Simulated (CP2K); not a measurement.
## Br: 6 runs along one coordinate

System: Br (Immm, 1 atom in the cell).
Method: Kohn-Sham DFT of a periodic cell, PBE, GTH-PBE with UZH-TZVP basis, no spin polarisation (CP2K 2026.2).

The 6 runs differ only in the geometry, by an even scaling of the cell at fixed fractional positions. The structure derives from a Materials Project entry.

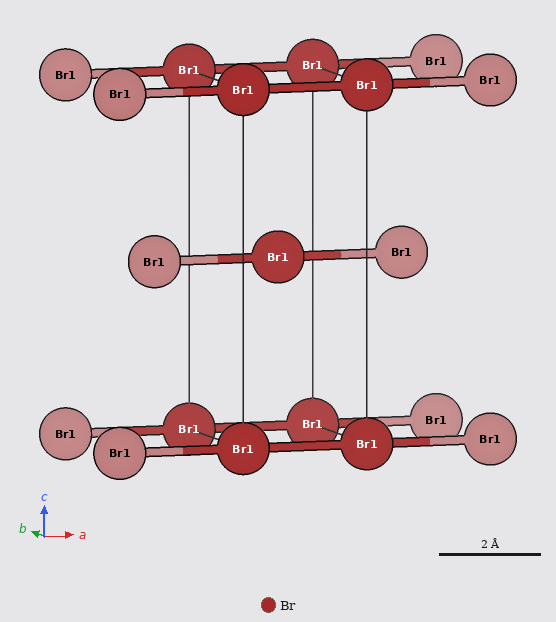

Figure 1. The structure of run 4 (ball-and-stick view of the cell 2 times as large as that of the calculation, set on its symmetry axes, seen slightly off an axis; neighbours outside the cell are drawn fainter; atoms are numbered from 1 in the order of the input).

**Input of run 4**
```
&GLOBAL
  PROJECT br_eos
  RUN_TYPE ENERGY_FORCE
  PRINT_LEVEL LOW
&END GLOBAL
&FORCE_EVAL
  METHOD QS
  STRESS_TENSOR ANALYTICAL
  &DFT
    BASIS_SET_FILE_NAME BASIS_MOLOPT_UZH
    POTENTIAL_FILE_NAME POTENTIAL_UZH
    WFN_RESTART_FILE_NAME previous-RESTART.kp
    &MGRID
      CUTOFF 450
      REL_CUTOFF 60
      NGRIDS 5
    &END MGRID
    &QS
      METHOD GPW
      EPS_DEFAULT 1.0E-10
    &END QS
    &KPOINTS
      SCHEME MONKHORST-PACK 13 13 13
      GAMMA_CENTERED T
      SYMMETRY T
      SYMMETRY_BACKEND SPGLIB
    &END KPOINTS
    &SCF
      SCF_GUESS RESTART
      EPS_SCF 1.0E-6
      MAX_SCF 100
      ADDED_MOS 8
      CHOLESKY OFF
      EPS_EIGVAL 1.0E-7
      &DIAGONALIZATION ON
        ALGORITHM STANDARD
      &END DIAGONALIZATION
      &MIXING ON
        METHOD BROYDEN_MIXING
        ALPHA 0.4
        BETA 1.5
        NBUFFER 8
      &END MIXING
      &SMEAR ON
        METHOD FERMI_DIRAC
        ELECTRONIC_TEMPERATURE 580.23
      &END SMEAR
    &END SCF
    &XC
      &XC_FUNCTIONAL PBE
      &END XC_FUNCTIONAL
    &END XC
    &PRINT
      &KPOINTS ON
      &END KPOINTS
      &MULLIKEN ON
      &END MULLIKEN
      &MO ON
        ENERGIES T
        OCCUPATION_NUMBERS T
        &EACH
          QS_SCF 0
        &END EACH
        ADD_LAST NUMERIC
      &END MO
    &END PRINT
  &END DFT
  &SUBSYS
    &CELL
      A 4.2009085414 0.0000000000 0.0000000000
      B 1.9749699591 3.7077117247 0.0000000000
      C -2.7737385781 -2.3772150983 2.0743324828
      PERIODIC XYZ
    &END CELL
    &COORD
      SCALED
      Br  0.0000000000 0.0000000000 0.0000000000
    &END COORD
    &KIND Br
      BASIS_SET TZVP-MOLOPT-PBE-GTH-q7
      POTENTIAL GTH-PBE-q7
    &END KIND
    &PRINT
      &ATOMIC_COORDINATES ON
      &END ATOMIC_COORDINATES
      &CELL ON
      &END CELL
      &SYMMETRY ON
      &END SYMMETRY
    &END PRINT
  &END SUBSYS
  &PRINT
    &FORCES ON
    &END FORCES
    &STRESS_TENSOR ON
    &END STRESS_TENSOR
  &END PRINT
&END FORCE_EVAL
```

Command:
```bash
OMP_NUM_THREADS=1 cp2k.psmp -i br_eos.inp -o br_eos.out
```

Lattice vectors (Å) and fractional positions of run 4:
```
   4.200909    0.000000    0.000000
   1.974970    3.707712    0.000000
  -2.773739   -2.377215    2.074332
Br  0.000000  0.000000  0.000000
```

Run 3 differs from it as follows:
```diff
-      A 4.2009085414 0.0000000000 0.0000000000
-      B 1.9749699591 3.7077117247 0.0000000000
-      C -2.7737385781 -2.3772150983 2.0743324828
+      A 4.1452608163 0.0000000000 0.0000000000
+      B 1.9488083362 3.6585971771 0.0000000000
+      C -2.7369959925 -2.3457250978 2.0468546450
```

**Results, with one run withheld**

| run | volume per atom (Å³) | free energy per atom, from the lowest run given (meV) | pressure (GPa) |
| --- | --- | --- | --- |
| 1 | 29.775 | 35.41 | 3.82 |
| 2 | 30.409 | 22.16 | 2.90 |
| 3 | 31.042 | ? | ? |
| 4 | 32.309 | 1.60 | 0.70 |
| 5 | 32.943 | 0.00 | 0.12 |
| 6 | 33.576 | 0.54 | −0.39 |

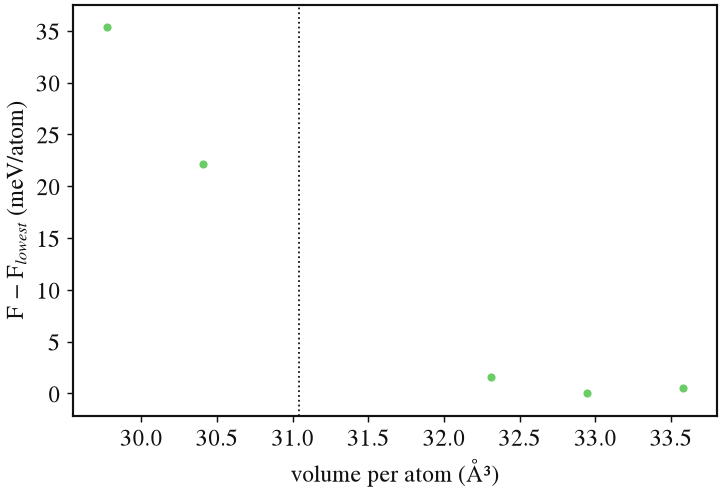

Figure 2. Free energy per atom of the runs given; the dotted line marks run 3.

Fit the runs given and predict run 3.

A cubic polynomial in V^(−2/3) (the Birch–Murnaghan form), fitted to the 5 runs given, misses them by under 0.01 meV per atom. With x = V^(−2/3) − 0.09974 Å⁻², it reads F = 5.0456 + 3788.6 x + 7.1361e+05 x² + 3.9428e+06 x³ (meV per atom). At run 3 it gives 12.37 meV per atom, and the run itself gives 12.36. The slope of the fit gives a pressure −dF/dV of 2.08 GPa there, and the run prints 2.08 GPa. The fit has its minimum at 33.089 Å³ per atom, where V d²F/dV² gives 27.6 GPa. Cell shape and fractional positions are held, so this is the stiffness under even scaling; the relaxed bulk modulus wasn't computed and can be far lower in a crystal of layers, chains or molecules like this one.

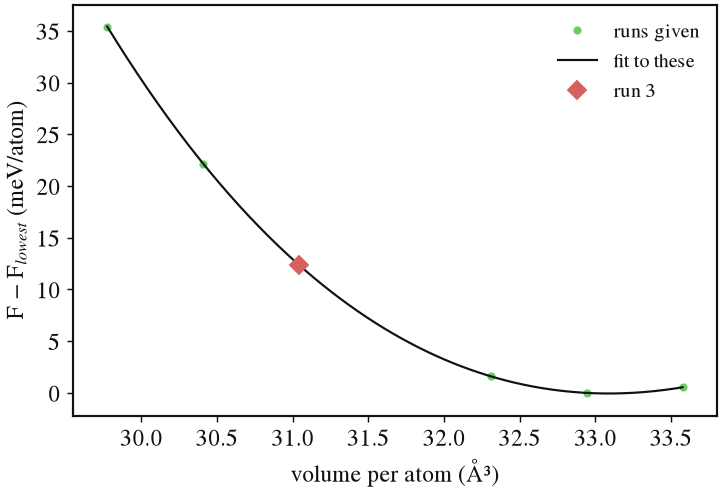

Figure 3. The fit and the withheld run.

**Some lines of the output (run 3)**
```
[...]
 CELL| Volume [angstrom^3]:                                            31.042269
 CELL_REF| Volume [angstrom^3]:                                        31.042269
                        Smear method:                                FERMI_DIRAC
  Step     Update method      Time    Convergence         Total energy    Change
  Fermi energy:                                                 0.03842433898794
  Total energy:                                               -13.41004491008392
  Total energy (extrapolated to T->0):                        -13.40995484623774
 MO| E(Fermi):            0.038424 a.u.          1.045579 eV
```

Notes: The cell holds an odd number of electrons but the run has no spin polarisation, so it comes out as a metal.

Cost: 6 timed runs behind this (PBE single point) needed 28 to 44 s of wall time each (median 37 s), on one thread of Intel Xeon at 2.5 GHz (Skylake/Cascade Lake). The hosts were shared, so the times are rough.
